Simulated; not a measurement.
# TiCl3: which magnetic order is lowest, part 2 of 2

Does TiCl3 prefer parallel or opposed moments?

Plane-wave spin-polarised DFT; first run at PBEsol with U = 3 eV on Ti d; each input names its own settings.

So far, largest site moment (μB): step 2 (start 1: ferro ++) 0.803; step 3 (run 2 (antiferro +−)) 0.782.

In doubt: couplings from runs with rigid moments are approximate, which bears on exchange couplings and what follows from them.

### Step 4. Run 3 (antiferro q=(0,1/2,1/2) +−+−)

Level of this step: PBEsol with U = 3 eV on Ti d; plane-wave spin-polarised DFT, collinear, default PAW files, self-consistent single point.

Wavevectors q are in fractions of the reciprocal vectors of the first cell as typed.

To compare like with like, the orbital state of the lowest run so far is carried over.

This order needs a doubled cell of 16 atoms.

File input.yaml:

```yaml
crystal:
  lattice:
    - [2.9989562933, -5.234171235, 0.0]
    - [5.9979125866, 10.46834247, 0.0]
    - [2.9810792203, 5.234171235, 6.1698947979]
  atoms:
    - { symbol: Ti, position: [0.32335174, 0.33832413, 0.0], spin: 1.0 }
    - { symbol: Ti, position: [0.32335174, 0.83832413, 0.0], spin: -1.0 }
    - { symbol: Ti, position: [0.67664826, 0.16167587, 0.0], spin: 1.0 }
    - { symbol: Ti, position: [0.67664826, 0.66167587, 0.0], spin: -1.0 }
    - { symbol: Cl, position: [0.65518537, 0.22099796, 0.21318945] }
    - { symbol: Cl, position: [0.65518537, 0.72099796, 0.21318945] }
    - { symbol: Cl, position: [0.34481463, 0.77900204, 0.78681055] }
    - { symbol: Cl, position: [0.34481463, 0.27900204, 0.78681055] }
    - { symbol: Cl, position: [0.34505549, 0.38173071, 0.23446033] }
    - { symbol: Cl, position: [0.34505549, 0.88173071, 0.23446033] }
    - { symbol: Cl, position: [0.99792175, 0.05529758, 0.23446033] }
    - { symbol: Cl, position: [0.99792175, 0.55529758, 0.23446033] }
    - { symbol: Cl, position: [0.00207825, 0.94470242, 0.76553967] }
    - { symbol: Cl, position: [0.00207825, 0.44470242, 0.76553967] }
    - { symbol: Cl, position: [0.65494451, 0.61826929, 0.76553967] }
    - { symbol: Cl, position: [0.65494451, 0.11826929, 0.76553967] }
magnetization:
  spin_polarized: true
kpoints:
  mp_grid: { grid: [6, 3, 6] }
hamiltonian:
  xc: pbesol
  hubbard:
    occupation_matrices:
      a0_more:
        matrix:
          - [0.6525, 0.2407, 0.0, -0.3423, 0.0]
          - [0.2407, 0.2936, 0.0, -0.0828, 0.0]
          - [0.0, 0.0, 0.2157, 0.0, -0.0827]
          - [-0.3423, -0.0828, 0.0, 0.3876, 0.0]
          - [0.0, 0.0, -0.0827, 0.0, 0.1592]
      a0_less:
        matrix:
          - [0.077, -0.0009, 0.0, 0.0124, 0.0]
          - [-0.0009, 0.1762, 0.0, 0.0641, 0.0]
          - [0.0, 0.0, 0.2, 0.0, -0.0701]
          - [0.0124, 0.0641, 0.0, 0.1378, 0.0]
          - [0.0, 0.0, -0.0701, 0.0, 0.1402]
      a1_more:
        matrix:
          - [0.6525, 0.2407, 0.0, -0.3423, 0.0]
          - [0.2407, 0.2936, 0.0, -0.0828, 0.0]
          - [0.0, 0.0, 0.2157, 0.0, -0.0827]
          - [-0.3423, -0.0828, 0.0, 0.3876, 0.0]
          - [0.0, 0.0, -0.0827, 0.0, 0.1592]
      a1_less:
        matrix:
          - [0.077, -0.0009, 0.0, 0.0124, 0.0]
          - [-0.0009, 0.1762, 0.0, 0.0641, 0.0]
          - [0.0, 0.0, 0.2, 0.0, -0.0701]
          - [0.0124, 0.0641, 0.0, 0.1378, 0.0]
          - [0.0, 0.0, -0.0701, 0.0, 0.1402]
    sites:
      - { site: 0, l: d, u_eff: 3.0, starting_ns: [{ spin: up, occupation_matrix: a0_more }, { spin: down, occupation_matrix: a0_less }] }
      - { site: 1, l: d, u_eff: 3.0, starting_ns: [{ spin: up, occupation_matrix: a0_less }, { spin: down, occupation_matrix: a0_more }] }
      - { site: 2, l: d, u_eff: 3.0, starting_ns: [{ spin: up, occupation_matrix: a1_more }, { spin: down, occupation_matrix: a1_less }] }
      - { site: 3, l: d, u_eff: 3.0, starting_ns: [{ spin: up, occupation_matrix: a1_less }, { spin: down, occupation_matrix: a1_more }] }
    projectors: ortho-atomic
scf:
  occupations: { method: fermi_dirac, width: 0.1 }
  lower_state_search: "off"
checkpoint:
  write: ground.run
  compress: false
  write_wavefunctions: false
  write_every: 100000
```

Launch:

```sh
$ dft run input.yaml --threads 4 --pin off --max-ram 8192MiB --backend cpu --events-out ev --progress --plain --runs-dir out
```

Numbers of over 12 decimals in the logs are rounded to 6 here.

Log:

```text
[...]
Crystal: 16 atoms, lattice volume = 387.397 Å³
Basis set: ecut = 420 eV, 7585 PW (Γ)
Bands: 84, of which v1, the nominal top of the filled ones, is band 66 counted from 1 (65 counted from 0)
Symmetry: 2 space group operations
[...]
k-points: 56 of 108
[...]
Starting moments: Σ|m| = 4 μB on 4 of 16 sites
[...]
Free energy (F): -22642.594180 eV
[...]
Internal energy: -22642.593842 eV  (E = F + TS)
E sigma→0 (E₀):  -22642.594011 eV
Entropy (-TS):   -0.000338 eV (-0.021 meV/atom)
Fermi energy:    4.711414 eV
[...]
--- Specified on-site occupations, and those of the state reported ---
  electrons in the specified blocks: 9.7592 specified, 9.7543 found
[...]
Occupation matrices written to <dir>
[key lines of the parts left out:]
SCF converged after 30 iterations
Magnetization: 0.0000 μB (66.0000 up, 66.0000 down)
```

The job ended after 2.9 min (4 threads of Arm Neoverse V2, shared host; peak memory 3.3 GiB; 11 min of CPU time).

Site moment by atom:

| atom | site moment (μB) |
| --- | --- |
| Ti1 | 0.790 |
| Ti2 | -0.790 |
| Ti3 | 0.790 |
| Ti4 | -0.790 |
| Cl5 | -0.011 |
| Cl6 | 0.011 |
| Cl7 | 0.011 |
| Cl8 | -0.011 |
| Cl9 | -0.004 |
| Cl10 | 0.004 |
| Cl11 | -0.008 |
| Cl12 | 0.008 |
| Cl13 | 0.008 |
| Cl14 | -0.008 |
| Cl15 | 0.004 |
| Cl16 | -0.004 |

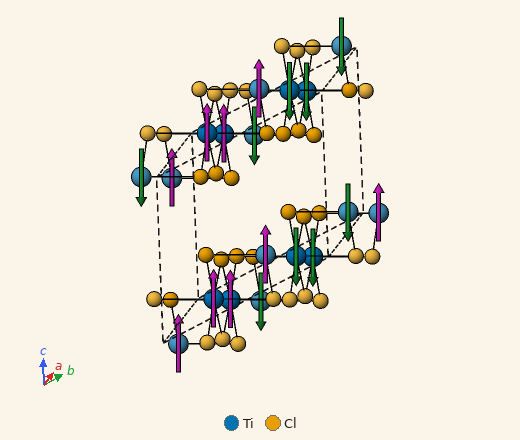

Site moment as arrows, the longest 0.790 μB. Up and down stand for the sign. Arrows give size and sign along the axis of quantisation, drawn up and down the page. The two directions have two colours. Some periodic images of atoms are drawn too.

The run ends antiferromagnetic, with moments up to 0.790 μB, 1.17 meV an atom below the first run in free energy.

### Step 5. Order 4, typed as antiferro q=(0,1/2,0) +−−+

The density is converged from the given moments; the state reached depends on that start.

The shells start from the occupation matrices of the lowest run so far, in the hope that the orders share one orbital state.

The cell is doubled to 16 atoms to hold this order.

This run holds the same structure in another cell (c 8.623 → 6.170 Å, α 45.7 → 90.1°, β 110.8 → 90.1°).

File input.yaml:

```yaml
crystal:
  lattice:
    - [2.9989562933, -5.234171235, 0.0]
    - [5.9979125866, 10.46834247, 0.0]
    - [-0.017877073, 0.0, 6.1698947979]
  atoms:
    - { symbol: Ti, position: [0.32335174, 0.33832413, 0.0], spin: 1.0 }
    - { symbol: Ti, position: [0.32335174, 0.83832413, 0.0], spin: -1.0 }
    - { symbol: Ti, position: [0.67664826, 0.16167587, 0.0], spin: -1.0 }
    - { symbol: Ti, position: [0.67664826, 0.66167587, 0.0], spin: 1.0 }
    - { symbol: Cl, position: [0.65518537, 0.327592685, 0.21318945] }
    - { symbol: Cl, position: [0.65518537, 0.827592685, 0.21318945] }
    - { symbol: Cl, position: [0.34481463, 0.172407315, 0.78681055] }
    - { symbol: Cl, position: [0.34481463, 0.672407315, 0.78681055] }
    - { symbol: Cl, position: [0.34505549, 0.498960875, 0.23446033] }
    - { symbol: Cl, position: [0.34505549, 0.998960875, 0.23446033] }
    - { symbol: Cl, position: [0.99792175, 0.172527745, 0.23446033] }
    - { symbol: Cl, position: [0.99792175, 0.672527745, 0.23446033] }
    - { symbol: Cl, position: [0.00207825, 0.327472255, 0.76553967] }
    - { symbol: Cl, position: [0.00207825, 0.827472255, 0.76553967] }
    - { symbol: Cl, position: [0.65494451, 0.001039125, 0.76553967] }
    - { symbol: Cl, position: [0.65494451, 0.501039125, 0.76553967] }
magnetization:
  spin_polarized: true
kpoints:
  mp_grid: { grid: [6, 3, 6] }
hamiltonian:
  xc: pbesol
  hubbard:
    occupation_matrices:
      a0_more:
        matrix:
          - [0.6525, 0.2407, 0.0, -0.3423, 0.0]
          - [0.2407, 0.2936, 0.0, -0.0828, 0.0]
          - [0.0, 0.0, 0.2157, 0.0, -0.0827]
          - [-0.3423, -0.0828, 0.0, 0.3876, 0.0]
          - [0.0, 0.0, -0.0827, 0.0, 0.1592]
      a0_less:
        matrix:
          - [0.077, -0.0009, 0.0, 0.0124, 0.0]
          - [-0.0009, 0.1762, 0.0, 0.0641, 0.0]
          - [0.0, 0.0, 0.2, 0.0, -0.0701]
          - [0.0124, 0.0641, 0.0, 0.1378, 0.0]
          - [0.0, 0.0, -0.0701, 0.0, 0.1402]
      a1_more:
        matrix:
          - [0.6525, 0.2407, 0.0, -0.3423, 0.0]
          - [0.2407, 0.2936, 0.0, -0.0828, 0.0]
          - [0.0, 0.0, 0.2157, 0.0, -0.0827]
          - [-0.3423, -0.0828, 0.0, 0.3876, 0.0]
          - [0.0, 0.0, -0.0827, 0.0, 0.1592]
      a1_less:
        matrix:
          - [0.077, -0.0009, 0.0, 0.0124, 0.0]
          - [-0.0009, 0.1762, 0.0, 0.0641, 0.0]
          - [0.0, 0.0, 0.2, 0.0, -0.0701]
          - [0.0124, 0.0641, 0.0, 0.1378, 0.0]
          - [0.0, 0.0, -0.0701, 0.0, 0.1402]
    sites:
      - { site: 0, l: d, u_eff: 3.0, starting_ns: [{ spin: up, occupation_matrix: a0_more }, { spin: down, occupation_matrix: a0_less }] }
      - { site: 1, l: d, u_eff: 3.0, starting_ns: [{ spin: up, occupation_matrix: a0_less }, { spin: down, occupation_matrix: a0_more }] }
      - { site: 2, l: d, u_eff: 3.0, starting_ns: [{ spin: up, occupation_matrix: a1_less }, { spin: down, occupation_matrix: a1_more }] }
      - { site: 3, l: d, u_eff: 3.0, starting_ns: [{ spin: up, occupation_matrix: a1_more }, { spin: down, occupation_matrix: a1_less }] }
    projectors: ortho-atomic
scf:
  occupations: { method: fermi_dirac, width: 0.1 }
  lower_state_search: "off"
checkpoint:
  write: ground.run
  compress: false
  write_wavefunctions: false
  write_every: 100000
```

Log:

```text
[...]
Crystal: 16 atoms, lattice volume = 387.397 Å³
Basis set: ecut = 420 eV, 7579 PW (Γ)
Bands: 84, of which v1, the nominal top of the filled ones, is band 66 counted from 1 (65 counted from 0)
Symmetry: 2 space group operations
[...]
k-points: 56 of 108
[...]
Starting moments: Σ|m| = 4 μB on 4 of 16 sites
[...]
Free energy (F): -22642.609446 eV
[...]
Internal energy: -22642.609212 eV  (E = F + TS)
E sigma→0 (E₀):  -22642.609329 eV
Entropy (-TS):   -0.000234 eV (-0.015 meV/atom)
Fermi energy:    4.675146 eV
[...]
--- Specified on-site occupations, and those of the state reported ---
  electrons in the specified blocks: 9.7592 specified, 9.7593 found
[...]
Occupation matrices written to <dir>
[key lines of the parts left out:]
SCF converged after 24 iterations
Magnetization: 0.0000 μB (66.0000 up, 66.0000 down)
```

The job ended after 2.4 min (4 threads; peak memory 3.2 GiB).

The run ends antiferromagnetic, with moments up to 0.789 μB, 2.12 meV an atom below the first run in free energy.

### Step 6. Start 5: antiferro q=(1/2,1/2,0) +−−+

A self-consistent run from these starting moments shows which magnetic state they lead to.

The shells start from the occupation matrices of the lowest run so far, in the hope that the orders share one orbital state.

The cell is doubled to 16 atoms to hold this order.

This run holds the same structure in another cell (a 6.032 → 12.065 Å, b 12.065 → 5.998 Å, γ 120.4 → 60.2°).

input.yaml, the sections that differ from step 5:

```yaml
crystal:
  lattice:
    - [5.9979125866, -10.46834247, 0.0]
    - [5.9979125866, 0.0, 0.0]
    - [-0.017877073, 0.0, 6.1698947979]
  atoms:
    - { symbol: Ti, position: [0.82335174, 0.67664826, 0.0], spin: 1.0 }
    - { symbol: Ti, position: [0.32335174, 0.67664826, 0.0], spin: -1.0 }
    - { symbol: Ti, position: [0.17664826, 0.32335174, 0.0], spin: -1.0 }
    - { symbol: Ti, position: [0.67664826, 0.32335174, 0.0], spin: 1.0 }
    - { symbol: Cl, position: [0.0, 0.65518537, 0.21318945] }
    - { symbol: Cl, position: [0.5, 0.65518537, 0.21318945] }
    - { symbol: Cl, position: [0.0, 0.34481463, 0.78681055] }
    - { symbol: Cl, position: [0.5, 0.34481463, 0.78681055] }
    - { symbol: Cl, position: [0.67356687, 0.99792175, 0.23446033] }
    - { symbol: Cl, position: [0.17356687, 0.99792175, 0.23446033] }
    - { symbol: Cl, position: [0.32643313, 0.34505549, 0.23446033] }
    - { symbol: Cl, position: [0.82643313, 0.34505549, 0.23446033] }
    - { symbol: Cl, position: [0.67356687, 0.65494451, 0.76553967] }
    - { symbol: Cl, position: [0.17356687, 0.65494451, 0.76553967] }
    - { symbol: Cl, position: [0.32643313, 0.00207825, 0.76553967] }
    - { symbol: Cl, position: [0.82643313, 0.00207825, 0.76553967] }
kpoints:
  mp_grid: { grid: [3, 6, 6] }
# magnetization, hamiltonian, scf, checkpoint: as in step 5
```

Log:

```text
[...]
Crystal: 16 atoms, lattice volume = 387.397 Å³
Basis set: ecut = 420 eV, 7583 PW (Γ)
Bands: 84, of which v1, the nominal top of the filled ones, is band 66 counted from 1 (65 counted from 0)
Symmetry: 4 space group operations
[...]
k-points: 40 of 108
[...]
Starting moments: Σ|m| = 4 μB on 4 of 16 sites
[...]
Free energy (F): -22642.591551 eV
[...]
Internal energy: -22642.591281 eV  (E = F + TS)
E sigma→0 (E₀):  -22642.591416 eV
Entropy (-TS):   -0.000269 eV (-0.017 meV/atom)
Fermi energy:    4.708766 eV
[...]
--- Specified on-site occupations, and those of the state reported ---
  electrons in the specified blocks: 9.7592 specified, 9.7571 found
[...]
Occupation matrices written to <dir>
[key lines of the parts left out:]
SCF converged after 22 iterations
Magnetization: -0.0000 μB (66.0000 up, 66.0000 down)
```

Run time: 1.7 min. Hardware: 4 threads; peak memory 2.6 GiB.

The run ends antiferromagnetic, with moments up to 0.801 μB, 1.00 meV an atom below the first run in free energy.

### Step 7. Run 6 (ferro ++)

An open shell under U can end in several orbital states, so this order is run again from the occupation matrices of the lowest run so far.

File input.yaml:

```yaml
crystal:
  lattice:
    - [2.9989562933, -5.234171235, 0.0]
    - [2.9989562933, 5.234171235, 0.0]
    - [-0.017877073, 0.0, 6.1698947979]
  atoms:
    - { symbol: Ti, position: [0.32335174, 0.67664826, 0.0], spin: 1.0 }
    - { symbol: Ti, position: [0.67664826, 0.32335174, 0.0], spin: 1.0 }
    - { symbol: Cl, position: [0.65518537, 0.65518537, 0.21318945] }
    - { symbol: Cl, position: [0.34481463, 0.34481463, 0.78681055] }
    - { symbol: Cl, position: [0.34505549, 0.99792175, 0.23446033] }
    - { symbol: Cl, position: [0.99792175, 0.34505549, 0.23446033] }
    - { symbol: Cl, position: [0.00207825, 0.65494451, 0.76553967] }
    - { symbol: Cl, position: [0.65494451, 0.00207825, 0.76553967] }
magnetization:
  spin_polarized: true
kpoints:
  mp_grid: { grid: [6, 6, 6] }
hamiltonian:
  xc: pbesol
  hubbard:
    occupation_matrices:
      a0_more:
        matrix:
          - [0.6525, 0.2407, 0.0, -0.3423, 0.0]
          - [0.2407, 0.2936, 0.0, -0.0828, 0.0]
          - [0.0, 0.0, 0.2157, 0.0, -0.0827]
          - [-0.3423, -0.0828, 0.0, 0.3876, 0.0]
          - [0.0, 0.0, -0.0827, 0.0, 0.1592]
      a0_less:
        matrix:
          - [0.077, -0.0009, 0.0, 0.0124, 0.0]
          - [-0.0009, 0.1762, 0.0, 0.0641, 0.0]
          - [0.0, 0.0, 0.2, 0.0, -0.0701]
          - [0.0124, 0.0641, 0.0, 0.1378, 0.0]
          - [0.0, 0.0, -0.0701, 0.0, 0.1402]
      a1_more:
        matrix:
          - [0.6525, 0.2407, 0.0, -0.3423, 0.0]
          - [0.2407, 0.2936, 0.0, -0.0828, 0.0]
          - [0.0, 0.0, 0.2157, 0.0, -0.0827]
          - [-0.3423, -0.0828, 0.0, 0.3876, 0.0]
          - [0.0, 0.0, -0.0827, 0.0, 0.1592]
      a1_less:
        matrix:
          - [0.077, -0.0009, 0.0, 0.0124, 0.0]
          - [-0.0009, 0.1762, 0.0, 0.0641, 0.0]
          - [0.0, 0.0, 0.2, 0.0, -0.0701]
          - [0.0124, 0.0641, 0.0, 0.1378, 0.0]
          - [0.0, 0.0, -0.0701, 0.0, 0.1402]
    sites:
      - { site: 0, l: d, u_eff: 3.0, starting_ns: [{ spin: up, occupation_matrix: a0_more }, { spin: down, occupation_matrix: a0_less }] }
      - { site: 1, l: d, u_eff: 3.0, starting_ns: [{ spin: up, occupation_matrix: a1_more }, { spin: down, occupation_matrix: a1_less }] }
    projectors: ortho-atomic
scf:
  occupations: { method: fermi_dirac, width: 0.1 }
  lower_state_search: "off"
checkpoint:
  write: ground.run
  compress: false
  write_wavefunctions: false
  write_every: 100000
```

Log:

```text
[...]
Crystal: 8 atoms, lattice volume = 193.698 Å³
Basis set: ecut = 420 eV, 3795 PW (Γ)
Bands: 42, of which v1, the nominal top of the filled ones, is band 33 counted from 1 (32 counted from 0)
Symmetry: 4 space group operations
[...]
k-points: 68 of 216
[...]
Starting moments: Σ|m| = 2 μB on 2 of 8 sites
[...]
Free energy (F): -11321.287768 eV
[...]
Internal energy: -11321.287569 eV  (E = F + TS)
E sigma→0 (E₀):  -11321.287669 eV
Entropy (-TS):   -0.000199 eV (-0.025 meV/atom)
Fermi energy:    4.746565 eV
[...]
--- Specified on-site occupations, and those of the state reported ---
  electrons in the specified blocks: 4.8796 specified, 4.8759 found
[...]
Occupation matrices written to <dir>
[key lines of the parts left out:]
SCF converged after 24 iterations
Magnetization: 2.0000 μB (34.0000 up, 32.0000 down)
```

Wall time 31 s (4 threads); peak memory 1.2 GiB.

The run ends ferromagnetic, with moments up to 0.803 μB.

It ends on the same state as the earlier run of this order.

### Step 8. Energies of the orders

Lowest of the starts tried; no proof of the ground state. Ranking, by row:

| typed order | final state | order kept | energy over the lowest (meV an atom) | energy (meV a magnetic atom) | largest moment (μB) | net moment (μB a cell) | atoms |
| --- | --- | --- | --- | --- | --- | --- | --- |
| antiferro +- | antiferromagnetic | yes | 0 | 0 | 0.782 | 0 | 8 |
| antiferro q=(0,1/2,0) +--+ | antiferromagnetic | yes | 0.267 | 1.069 | 0.789 | 0 | 16 |
| antiferro q=(0,1/2,1/2) +-+- | antiferromagnetic | yes | 1.221 | 4.886 | 0.79 | 0 | 16 |
| antiferro q=(1/2,1/2,0) +--+ | antiferromagnetic | yes | 1.386 | 5.543 | 0.801 | 0 | 16 |
| ferro ++ | ferromagnetic | yes | 2.387 | 9.547 | 0.803 | 2 | 8 |

### Step 9. Do the couplings give these energies?

Couplings from a run on the lowest state (rigid moments), the nearest shells, then any above a tenth of the largest J:

| pair | distance (Å) | mean J (meV) | range within the shell (meV) |
| --- | --- | --- | --- |
| Ti–Ti | 3.37 | -1.64 | 0 |
| Ti–Ti | 3.70 | -2.10 | 0 |
| Ti–Ti | 6.00 | 0.0214 | 0 |
| Ti–Ti | 6.03 | 0.0210 | 0 |
| Ti–Ti | 6.17 | 0.0144 | 0 |
| Ti–Ti | 6.77 | -0.00185 | 0 |
| Ti–Ti | 7.02 | -0.00166 | 0 |
| Ti–Ti | 7.04 | -0.0168 | 0 |

With E = −Σ J e·e over ordered pairs, summed pair by pair out to 11.27 Å, the orders cost (meV a magnetic atom):

| typed order | self-consistent | from the couplings |
| --- | --- | --- |
| antiferro +- | 0.0 | 0.0 |
| antiferro q=(0,1/2,0) +--+ | 1.1 | 3.6 |
| antiferro q=(0,1/2,1/2) +-+- | 4.9 | 7.7 |
| antiferro q=(1/2,1/2,0) +--+ | 5.5 | 6.8 |
| ferro ++ | 9.5 | 10.9 |

### Step 10. Results

- lowest state found: antiferromagnetic (typed antiferro +−)
- largest site moment in that state: 0.782 μB
- net moment a cell in that state: 0 μB
- next state: antiferromagnetic, 1.07 meV a magnetic atom higher

**Reading.** Of the runs that finished, the antiferromagnetic state from the start «antiferro +−» lies lowest, with moments up to 0.782 μB, 1.1 meV a magnetic atom below the next, another antiferromagnetic state. The two lowest states lie so close that the mesh, the functional or spin–orbit coupling could swap them. The moments on Ti change by no more than 3 % between the orders, so they keep their size. The couplings rank the orders otherwise than the self-consistent runs; why was not tested.

What this leaves open: Only 5 distinct end states were reached, which is no proof of the ground state: further patterns and wavevectors are not in the ranking. The cell is a computed entry of a database, at its computed volume; whether it is the phase that this substance takes at low temperature was not checked, so the results belong to this structure alone. The program's own search for lower states was off in the run that this rests on.

[Logs and program files are shortened in this print: banners, set-up blocks, solver, clock and traceback lines can be left out without a mark of their own.]

[Logs are printed without paths, hosts, clocks, repeated set-up lines and the standing remarks that a program may print on its own settings, such as how far it seeks lower states.]

[Hosts, paths, dates, database ids (printed as entryN), source tags and the programs' standing remarks are cut or masked in the printed files.]

[Where a cell is said to come from a database of computed structures, the database is the Materials Project.]
